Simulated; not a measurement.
# Si₃Ge₂H₁₂ (singlet): geometry optimisation

Where does this start of Si₃Ge₂H₁₂ (singlet) end when it is relaxed?

Computed with an electronic-structure code, Gaussian basis. Level: RKS PBE0/def2-SVP.

## (1) The starting structure

17 atoms, charge 0, spin multiplicity 1.

Atoms are counted from 1 here; the program's logs count them from 0.

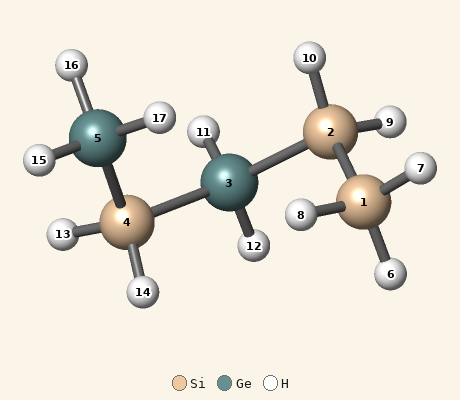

As it starts; silicon light orange, germanium teal, hydrogen white; atoms are numbered from 1 in the order of the file.

As a file:

```xyz
17
Ge2H12Si3
Si   -0.0149    2.7685    0.2933
Si   -1.0753    1.3678   -1.2166
Ge    0.2382   -0.5381   -1.6798
Si    1.2468   -1.7542    0.0565
Ge   -0.2560   -2.0129    1.8252
H     1.2115    3.3526   -0.2598
H    -0.8593    3.8822    0.7273
H     0.3835    2.0347    1.5010
H    -1.4112    2.0394   -2.4799
H    -2.3606    0.8820   -0.6918
H    -0.5360   -1.5131   -2.5498
H     1.3352   -0.1814   -2.6677
H     1.7254   -3.0760   -0.3600
H     2.4183   -1.0274    0.5597
H     0.2934   -2.6167    3.0856
H    -1.4561   -2.8718    1.5429
H    -0.8830   -0.7355    2.3140
```

The start is a generated structure. Sticks and bond lists go by distance. No spin-orbit coupling is included. 

## (2) The run

The input, in.yaml:

```yaml
crystal:
  periodic: [false, false, false]
  atoms:
    - {symbol: Si, position_ang: [-0.014930, 2.768510, 0.293270]}
    - {symbol: Si, position_ang: [-1.075270, 1.367790, -1.216630]}
    - {symbol: Ge, position_ang: [0.238180, -0.538140, -1.679830]}
    - {symbol: Si, position_ang: [1.246780, -1.754230, 0.056480]}
    - {symbol: Ge, position_ang: [-0.255980, -2.012930, 1.825190]}
    - {symbol: H, position_ang: [1.211530, 3.352630, -0.259810]}
    - {symbol: H, position_ang: [-0.859320, 3.882180, 0.727340]}
    - {symbol: H, position_ang: [0.383540, 2.034680, 1.501030]}
    - {symbol: H, position_ang: [-1.411240, 2.039370, -2.479870]}
    - {symbol: H, position_ang: [-2.360560, 0.881960, -0.691800]}
    - {symbol: H, position_ang: [-0.535980, -1.513130, -2.549830]}
    - {symbol: H, position_ang: [1.335200, -0.181440, -2.667670]}
    - {symbol: H, position_ang: [1.725380, -3.075950, -0.360040]}
    - {symbol: H, position_ang: [2.418260, -1.027390, 0.559750]}
    - {symbol: H, position_ang: [0.293430, -2.616720, 3.085550]}
    - {symbol: H, position_ang: [-1.456050, -2.871750, 1.542870]}
    - {symbol: H, position_ang: [-0.882980, -0.735450, 2.313990]}
basis:
  gaussian: {orbitals: def2-SVP}
hamiltonian: {xc: pbe0}
relax: {f_tol: 0.01, max_steps: 150}
```

Started as:

```bash
$ dft run in.yaml --threads 1 --pin off --events-out ev --progress --plain --max-ram 16896MiB --backend cuda --devices 0, --max-vram 18GiB
```

The program printed:

```text
Functional definition: PBE0
  name "PBE0"
  cite "Adamo & Barone, J. Chem. Phys. 110, 6158 (1999) doi:10.1063/1.478522"
  cite "Perdew, Burke & Ernzerhof, Phys. Rev. Lett. 77, 3865 (1996) doi:10.1103/PhysRevLett.77.3865"
  parent pbe
  parameter a = 0.25
  parameter kappa = 0.804
  parameter beta = 0.06672455060314922
  exchange = (1 - a)*pbe_x(kappa = kappa, mu = beta*pi^2/3) + a*exact_x
  correlation = pbe_c(beta = beta)
1859 factors; integrals over basis functions are off by at most 3.9e-4 eV
mean field evaluation 1: about -136817.8106 eV, gradient 2.0e1 eV
mean field evaluation 2: about -136818.2836 eV, gradient 1.6e1 eV
mean field evaluation 4: about -136818.5854 eV, gradient 3.9e-1 eV
mean field evaluation 8: about -136818.5850 eV, gradient 3.0e-2 eV
mean field -136818.58496144 eV, -5027.9902583652 hartree, gradient 5.9e-5 eV, S^2 0.000000; 0 other end points of the search recorded, 0 dependent functions left out
the calculation of the forces begins
reference -136818.58500168 eV, -5027.9902598439 hartree; 59, 59 occupied and 119, 119 virtual orbitals, 1859 factors
relax step   1: F+E_penalty+E_count = -136818.58496144 eV  Δ(F+E_penalty+E_count) = +0.000e0 eV  max|allowed force component| = 8.262e-1 eV/Å  Δτ_max = 0.0000 Å  (23 SCF iters, accepted)
these checks for a lower state are left out or cut short: starts, cluster_reference, orbital_swaps, neighbouring_geometries, increment
1859 factors; integrals over basis functions are off by at most 4.2e-4 eV
mean field evaluation 16: about -136818.8479 eV, gradient 1.8e-1 eV
mean field -136818.84326606 eV, -5027.9997508850 hartree, gradient 2.7e-5 eV, S^2 0.000000; 0 other end points of the search recorded, 0 dependent functions left out
the calculation of the forces begins
reference -136818.84330593 eV, -5027.9997523502 hartree; 59, 59 occupied and 119, 119 virtual orbitals, 1859 factors
relax step   2: F+E_penalty+E_count = -136818.84326606 eV  Δ(F+E_penalty+E_count) = -2.583e-1 eV  max|allowed force component| = 2.971e-1 eV/Å  Δτ_max = 0.1460 Å  (24 SCF iters, accepted)
these checks for a lower state are left out or cut short: starts, cluster_reference, orbital_swaps, neighbouring_geometries, increment
1859 factors; integrals over basis functions are off by at most 4.4e-4 eV
mean field -136818.88690096 eV, -5028.0013544379 hartree, gradient 4.0e-5 eV, S^2 0.000000; 0 other end points of the search recorded, 0 dependent functions left out
the calculation of the forces begins
reference -136818.88694104 eV, -5028.0013559110 hartree; 59, 59 occupied and 119, 119 virtual orbitals, 1859 factors
relax step   3: F+E_penalty+E_count = -136818.88690096 eV  Δ(F+E_penalty+E_count) = -4.363e-2 eV  max|allowed force component| = 7.789e-2 eV/Å  Δτ_max = 0.1035 Å  (23 SCF iters, accepted)
these checks for a lower state are left out or cut short: starts, cluster_reference, orbital_swaps, neighbouring_geometries, increment
1859 factors; integrals over basis functions are off by at most 4.0e-4 eV
mean field -136818.89653324 eV, -5028.0017084176 hartree, gradient 7.0e-5 eV, S^2 0.000000; 0 other end points of the search recorded, 0 dependent functions left out
the calculation of the forces begins
reference -136818.89657336 eV, -5028.0017098921 hartree; 59, 59 occupied and 119, 119 virtual orbitals, 1859 factors
relax step   4: F+E_penalty+E_count = -136818.89653324 eV  Δ(F+E_penalty+E_count) = -9.632e-3 eV  max|allowed force component| = 4.592e-2 eV/Å  Δτ_max = 0.1313 Å  (23 SCF iters, accepted)
these checks for a lower state are left out or cut short: starts, cluster_reference, orbital_swaps, neighbouring_geometries, increment
1859 factors; integrals over basis functions are off by at most 3.7e-4 eV
mean field evaluation 32: about -136818.8771 eV, gradient 2.3e0 eV
mean field -136818.89958420 eV, -5028.0018205383 hartree, gradient 7.6e-5 eV, S^2 0.000000; 0 other end points of the search recorded, 0 dependent functions left out
the calculation of the forces begins
reference -136818.89962429 eV, -5028.0018220117 hartree; 59, 59 occupied and 119, 119 virtual orbitals, 1859 factors
relax step   5: F+E_penalty+E_count = -136818.89958420 eV  Δ(F+E_penalty+E_count) = -3.051e-3 eV  max|allowed force component| = 4.804e-2 eV/Å  Δτ_max = 0.0761 Å  (24 SCF iters, accepted)
these checks for a lower state are left out or cut short: starts, cluster_reference, orbital_swaps, neighbouring_geometries, increment
1859 factors; integrals over basis functions are off by at most 3.5e-4 eV
mean field -136818.90160412 eV, -5028.0018947689 hartree, gradient 8.8e-5 eV, S^2 0.000000; 0 other end points of the search recorded, 0 dependent functions left out
the calculation of the forces begins
reference -136818.90164414 eV, -5028.0018962397 hartree; 59, 59 occupied and 119, 119 virtual orbitals, 1859 factors
relax step   6: F+E_penalty+E_count = -136818.90160412 eV  Δ(F+E_penalty+E_count) = -2.020e-3 eV  max|allowed force component| = 8.371e-2 eV/Å  Δτ_max = 0.0682 Å  (23 SCF iters, accepted)
these checks for a lower state are left out or cut short: starts, cluster_reference, orbital_swaps, neighbouring_geometries, increment
1859 factors; integrals over basis functions are off by at most 3.3e-4 eV
mean field -136818.90307823 eV, -5028.0019489416 hartree, gradient 9.0e-5 eV, S^2 0.000000; 0 other end points of the search recorded, 0 dependent functions left out
the calculation of the forces begins
reference -136818.90311815 eV, -5028.0019504085 hartree; 59, 59 occupied and 119, 119 virtual orbitals, 1859 factors
relax step   7: F+E_penalty+E_count = -136818.90307823 eV  Δ(F+E_penalty+E_count) = -1.474e-3 eV  max|allowed force component| = 9.206e-2 eV/Å  Δτ_max = 0.0549 Å  (24 SCF iters, accepted)
these checks for a lower state are left out or cut short: starts, cluster_reference, orbital_swaps, neighbouring_geometries, increment
1859 factors; integrals over basis functions are off by at most 3.2e-4 eV
mean field -136818.90443576 eV, -5028.0019988298 hartree, gradient 8.7e-5 eV, S^2 0.000000; 0 other end points of the search recorded, 0 dependent functions left out
the calculation of the forces begins
reference -136818.90447560 eV, -5028.0020002938 hartree; 59, 59 occupied and 119, 119 virtual orbitals, 1859 factors
relax step   8: F+E_penalty+E_count = -136818.90443576 eV  Δ(F+E_penalty+E_count) = -1.358e-3 eV  max|allowed force component| = 5.068e-2 eV/Å  Δτ_max = 0.0328 Å  (25 SCF iters, accepted)
these checks for a lower state are left out or cut short: starts, cluster_reference, orbital_swaps, neighbouring_geometries, increment
1859 factors; integrals over basis functions are off by at most 3.1e-4 eV
mean field -136818.90548124 eV, -5028.0020372506 hartree, gradient 7.3e-5 eV, S^2 0.000000; 0 other end points of the search recorded, 0 dependent functions left out
the calculation of the forces begins
reference -136818.90552095 eV, -5028.0020387099 hartree; 59, 59 occupied and 119, 119 virtual orbitals, 1859 factors
relax step   9: F+E_penalty+E_count = -136818.90548124 eV  Δ(F+E_penalty+E_count) = -1.045e-3 eV  max|allowed force component| = 3.783e-2 eV/Å  Δτ_max = 0.0541 Å  (24 SCF iters, accepted)
these checks for a lower state are left out or cut short: starts, cluster_reference, orbital_swaps, neighbouring_geometries, increment
1859 factors; integrals over basis functions are off by at most 3.2e-4 eV
mean field -136818.90589335 eV, -5028.0020523953 hartree, gradient 6.5e-5 eV, S^2 0.000000; 0 other end points of the search recorded, 0 dependent functions left out
the calculation of the forces begins
reference -136818.90593301 eV, -5028.0020538527 hartree; 59, 59 occupied and 119, 119 virtual orbitals, 1859 factors
relax step  10: F+E_penalty+E_count = -136818.90589335 eV  Δ(F+E_penalty+E_count) = -4.121e-4 eV  max|allowed force component| = 3.492e-2 eV/Å  Δτ_max = 0.0377 Å  (24 SCF iters, accepted)
these checks for a lower state are left out or cut short: starts, cluster_reference, orbital_swaps, neighbouring_geometries, increment
1859 factors; integrals over basis functions are off by at most 3.1e-4 eV
mean field evaluation 64: about -136818.9062 eV, gradient 4.0e-4 eV
mean field -136818.90623331 eV, -5028.0020648886 hartree, gradient 2.0e-5 eV, S^2 0.000000; 0 other end points of the search recorded, 0 dependent functions left out
the calculation of the forces begins
reference -136818.90627298 eV, -5028.0020663463 hartree; 59, 59 occupied and 119, 119 virtual orbitals, 1859 factors
relax step  11: F+E_penalty+E_count = -136818.90623331 eV  Δ(F+E_penalty+E_count) = -3.400e-4 eV  max|allowed force component| = 3.382e-2 eV/Å  Δτ_max = 0.0092 Å  (22 SCF iters, accepted)
these checks for a lower state are left out or cut short: starts, cluster_reference, orbital_swaps, neighbouring_geometries, increment
1859 factors; integrals over basis functions are off by at most 3.2e-4 eV
mean field -136818.90674072 eV, -5028.0020835358 hartree, gradient 7.0e-5 eV, S^2 0.000000; 0 other end points of the search recorded, 0 dependent functions left out
the calculation of the forces begins
reference -136818.90678042 eV, -5028.0020849947 hartree; 59, 59 occupied and 119, 119 virtual orbitals, 1859 factors
relax step  12: F+E_penalty+E_count = -136818.90674072 eV  Δ(F+E_penalty+E_count) = -5.074e-4 eV  max|allowed force component| = 3.730e-3 eV/Å  Δτ_max = 0.0288 Å  (24 SCF iters, accepted)
these checks for a lower state are left out or cut short: starts, cluster_reference, orbital_swaps, neighbouring_geometries, increment
1859 factors; integrals over basis functions are off by at most 3.3e-4 eV
mean field -136818.90705358 eV, -5028.0020950331 hartree, gradient 6.5e-5 eV, S^2 0.000000; 0 other end points of the search recorded, 0 dependent functions left out
the calculation of the forces begins
reference -136818.90709330 eV, -5028.0020964926 hartree; 59, 59 occupied and 119, 119 virtual orbitals, 1859 factors
relax step  13: F+E_penalty+E_count = -136818.90705358 eV  Δ(F+E_penalty+E_count) = -3.129e-4 eV  max|allowed force component| = 2.558e-2 eV/Å  Δτ_max = 0.0621 Å  (23 SCF iters, accepted)
these checks for a lower state are left out or cut short: starts, cluster_reference, orbital_swaps, neighbouring_geometries, increment
1859 factors; integrals over basis functions are off by at most 3.3e-4 eV
mean field -136818.90713559 eV, -5028.0020980469 hartree, gradient 6.7e-6 eV, S^2 0.000000; 0 other end points of the search recorded, 0 dependent functions left out
the calculation of the forces begins
reference -136818.90717533 eV, -5028.0020995072 hartree; 59, 59 occupied and 119, 119 virtual orbitals, 1859 factors
relax step  14: F+E_penalty+E_count = -136818.90713559 eV  Δ(F+E_penalty+E_count) = -8.201e-5 eV  max|allowed force component| = 1.896e-2 eV/Å  Δτ_max = 0.0077 Å  (21 SCF iters, accepted)
these checks for a lower state are left out or cut short: starts, cluster_reference, orbital_swaps, neighbouring_geometries, increment
1859 factors; integrals over basis functions are off by at most 3.3e-4 eV
mean field -136818.90722109 eV, -5028.0021011889 hartree, gradient 7.0e-6 eV, S^2 0.000000; 0 other end points of the search recorded, 0 dependent functions left out
the calculation of the forces begins
reference -136818.90726085 eV, -5028.0021026501 hartree; 59, 59 occupied and 119, 119 virtual orbitals, 1859 factors
relax step  15: F+E_penalty+E_count = -136818.90722109 eV  Δ(F+E_penalty+E_count) = -8.550e-5 eV  max|allowed force component| = 8.829e-3 eV/Å  Δτ_max = 0.0160 Å  (22 SCF iters, accepted)
these checks for a lower state are left out or cut short: starts, cluster_reference, orbital_swaps, neighbouring_geometries, increment
1859 factors; integrals over basis functions are off by at most 3.3e-4 eV
mean field -136818.90726481 eV, -5028.0021027954 hartree, gradient 9.6e-6 eV, S^2 0.000000; 0 other end points of the search recorded, 0 dependent functions left out
the calculation of the forces begins
reference -136818.90730458 eV, -5028.0021042572 hartree; 59, 59 occupied and 119, 119 virtual orbitals, 1859 factors
relax step  16: F+E_penalty+E_count = -136818.90726481 eV  Δ(F+E_penalty+E_count) = -4.372e-5 eV  max|allowed force component| = 5.525e-3 eV/Å  Δτ_max = 0.0168 Å  (22 SCF iters, accepted)
these checks for a lower state are left out or cut short: starts, cluster_reference, orbital_swaps, neighbouring_geometries, increment
1859 factors; integrals over basis functions are off by at most 3.3e-4 eV
mean field evaluation 96: about -136818.9030 eV, gradient 4.3e-1 eV
mean field -136818.90727469 eV, -5028.0021031587 hartree, gradient 9.5e-6 eV, S^2 0.000000; 0 other end points of the search recorded, 0 dependent functions left out
the calculation of the forces begins
reference -136818.90731449 eV, -5028.0021046212 hartree; 59, 59 occupied and 119, 119 virtual orbitals, 1859 factors
relax step  17: F+E_penalty+E_count = -136818.90727469 eV  Δ(F+E_penalty+E_count) = -9.885e-6 eV  max|allowed force component| = 8.595e-3 eV/Å  Δτ_max = 0.0170 Å  (22 SCF iters, accepted)
1859 factors; integrals over basis functions are off by at most 3.3e-4 eV
mean field -136818.90727469 eV, -5028.0021031587 hartree, gradient 9.5e-6 eV, S^2 0.000000; 1 other end points of the search recorded, 0 dependent functions left out
the calculation of the forces begins
reference -136818.90731449 eV, -5028.0021046212 hartree; 59, 59 occupied and 119, 119 virtual orbitals, 1859 factors
Total energy: -136818.90731449 eV, -5028.0021046212 hartree
Atom 0 at     0.150742     2.764259     0.221815 Å, force    -0.000177    -0.001142    -0.004165 eV/Å
Atom 1 at    -1.095466     1.289862    -1.112705 Å, force     0.000331    -0.001567     0.006102 eV/Å
Atom 2 at     0.243218    -0.579950    -1.765129 Å, force    -0.007532    -0.001899     0.002556 eV/Å
Atom 3 at     1.231442    -1.588661     0.162444 Å, force     0.001947     0.001947    -0.001367 eV/Å
Atom 4 at    -0.425875    -2.099032     1.801273 Å, force    -0.008595     0.002839    -0.002854 eV/Å
Atom 5 at     1.338013     3.261665    -0.539680 Å, force     0.000415     0.000305     0.001537 eV/Å
Atom 6 at    -0.676877     3.934764     0.646955 Å, force     0.001223     0.002784     0.000665 eV/Å
Atom 7 at     0.634135     2.047338     1.442873 Å, force    -0.000876     0.000607    -0.000639 eV/Å
Atom 8 at    -1.611698     2.005026    -2.322580 Å, force     0.000091     0.001165    -0.001374 eV/Å
Atom 9 at    -2.269642     0.789610    -0.328674 Å, force     0.000187    -0.001155    -0.000636 eV/Å
Atom 10 at    -0.632019    -1.616396    -2.500733 Å, force     0.001424    -0.000394    -0.001447 eV/Å
Atom 11 at     1.346276    -0.112887    -2.738024 Å, force     0.002393    -0.001426     0.001630 eV/Å
Atom 12 at     1.961017    -2.837736    -0.222526 Å, force     0.001269    -0.001245    -0.001420 eV/Å
Atom 13 at     2.221937    -0.632628     0.751423 Å, force     0.000871     0.000535     0.001686 eV/Å
Atom 14 at     0.205192    -2.764072     3.039126 Å, force     0.000022     0.000705    -0.002547 eV/Å
Atom 15 at    -1.483354    -3.054255     1.215340 Å, force     0.004921     0.002956     0.002639 eV/Å
Atom 16 at    -1.137054    -0.806918     2.248791 Å, force     0.002085    -0.005012    -0.000365 eV/Å
Dipole moment:     0.003406    -0.006591    -0.015421 e Å
```

Run time: 27 s. Hardware: 1 × NVIDIA H100 80GB HBM3 with 1 thread of AMD EPYC 7R13 (Zen 3), shared host; peak host memory 1 GiB.

Energy and force along the way:

```tsv
step	energy from step 1 (eV)	largest force component (eV/Å)
1	0.0000	0.8262
2	-0.2583	0.2971
3	-0.3019	0.0779
4	-0.3116	0.0459
5	-0.3146	0.0480
6	-0.3166	0.0837
7	-0.3181	0.0921
8	-0.3195	0.0507
9	-0.3205	0.0378
10	-0.3209	0.0349
11	-0.3213	0.0338
12	-0.3218	0.0037
13	-0.3221	0.0256
14	-0.3222	0.0190
15	-0.3223	0.0088
16	-0.3223	0.0055
17	-0.3223	0.0086
```

The force was under the threshold of 0.01 eV/Å already at step 12, but the program went on to step 17.

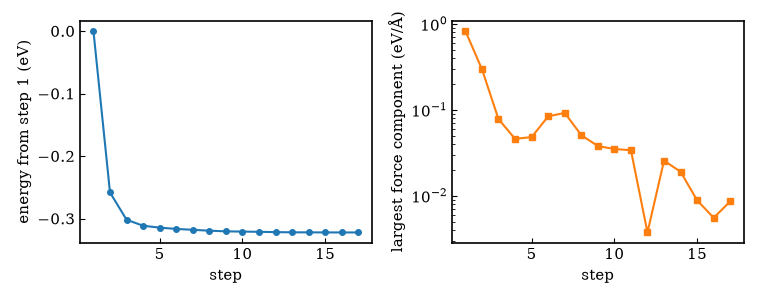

Energy and largest force along the relaxation.

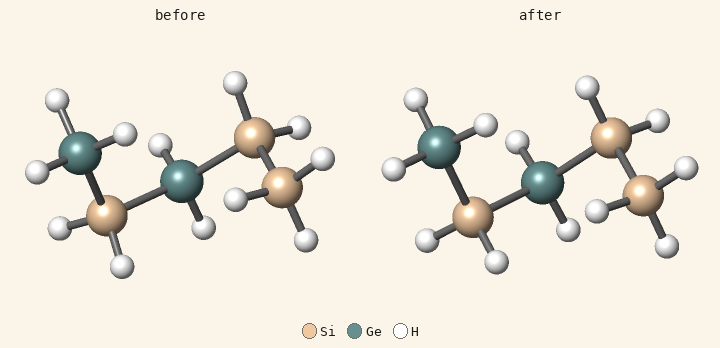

Before and after, at one scale.

Bonds that changed most:

```tsv
bond	before (Å)	after (Å)	change (Å)
Si4–Ge5	2.335	2.386	+0.051
Ge3–Si4	2.348	2.389	+0.042
Ge5–H15	1.502	1.540	+0.039
Ge5–H16	1.502	1.541	+0.038
Ge5–H17	1.505	1.541	+0.037
Si1–H7	1.463	1.495	+0.032
Si4–H13	1.466	1.497	+0.031
Si1–Si2	2.316	2.347	+0.030
```

Mulliken charges at the end point, from the report:

Si1 0.16; Si2 0.02; Ge3 0.05; Si4 0.06; Ge5 0.13; H6 -0.05; H7 -0.04; H8 -0.05; H9 -0.02; H10 -0.03; H11 -0.02; H12 -0.02; H13 -0.03; H14 -0.03; H15 -0.04; H16 -0.04; H17 -0.04

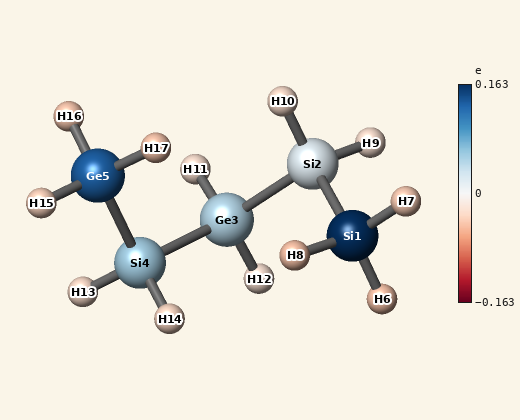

Mulliken charges at the end point, from the report, as colours on the atoms.

At the end: Bond lengths: Si1–Si2 2.347 Å, Si1–H6 1.496 Å, Si1–H7 1.495 Å, Si1–H8 1.496 Å, Si2–Ge3 2.390 Å, Si2–H9 1.497 Å, Si2–H10 1.498 Å, Ge3–Si4 2.389 Å, Ge3–H11 1.543 Å, Ge3–H12 1.543 Å, Si4–Ge5 2.386 Å, Si4–H13 1.497 Å, Si4–H14 1.497 Å, Ge5–H15 1.540 Å, Ge5–H16 1.541 Å, Ge5–H17 1.541 Å. Angles: Si2–Si1–H6 109.9°, Si2–Si1–H7 111.1°, Si2–Si1–H8 109.5°, H6–Si1–H7 108.9°, H6–Si1–H8 108.6°, H7–Si1–H8 108.8°, Si1–Si2–Ge3 110.4°, Si1–Si2–H9 110.0°, Si1–Si2–H10 109.2°, Ge3–Si2–H9 110.3°, Ge3–Si2–H10 108.7°, H9–Si2–H10 108.2°, Si2–Ge3–Si4 110.0°, Si2–Ge3–H11 109.7°, Si2–Ge3–H12 109.6°, Si4–Ge3–H11 109.6°, Si4–Ge3–H12 109.9°, H11–Ge3–H12 107.9° and more.

## (3) Summary of results

```
                  quantity            value
                     steps               17
             energy gained         0.322 eV
shift from the start (rms)          0.266 Å
              total energy  -136818.9073 eV
             dipole moment           0.08 D
```

In words: The bonds of the start are those of the end. Si4–Ge5 went from 2.335 to 2.386 Å. No vibrations were run, so this is a stationary point, not a proven minimum, and this spin need not be the ground state's.
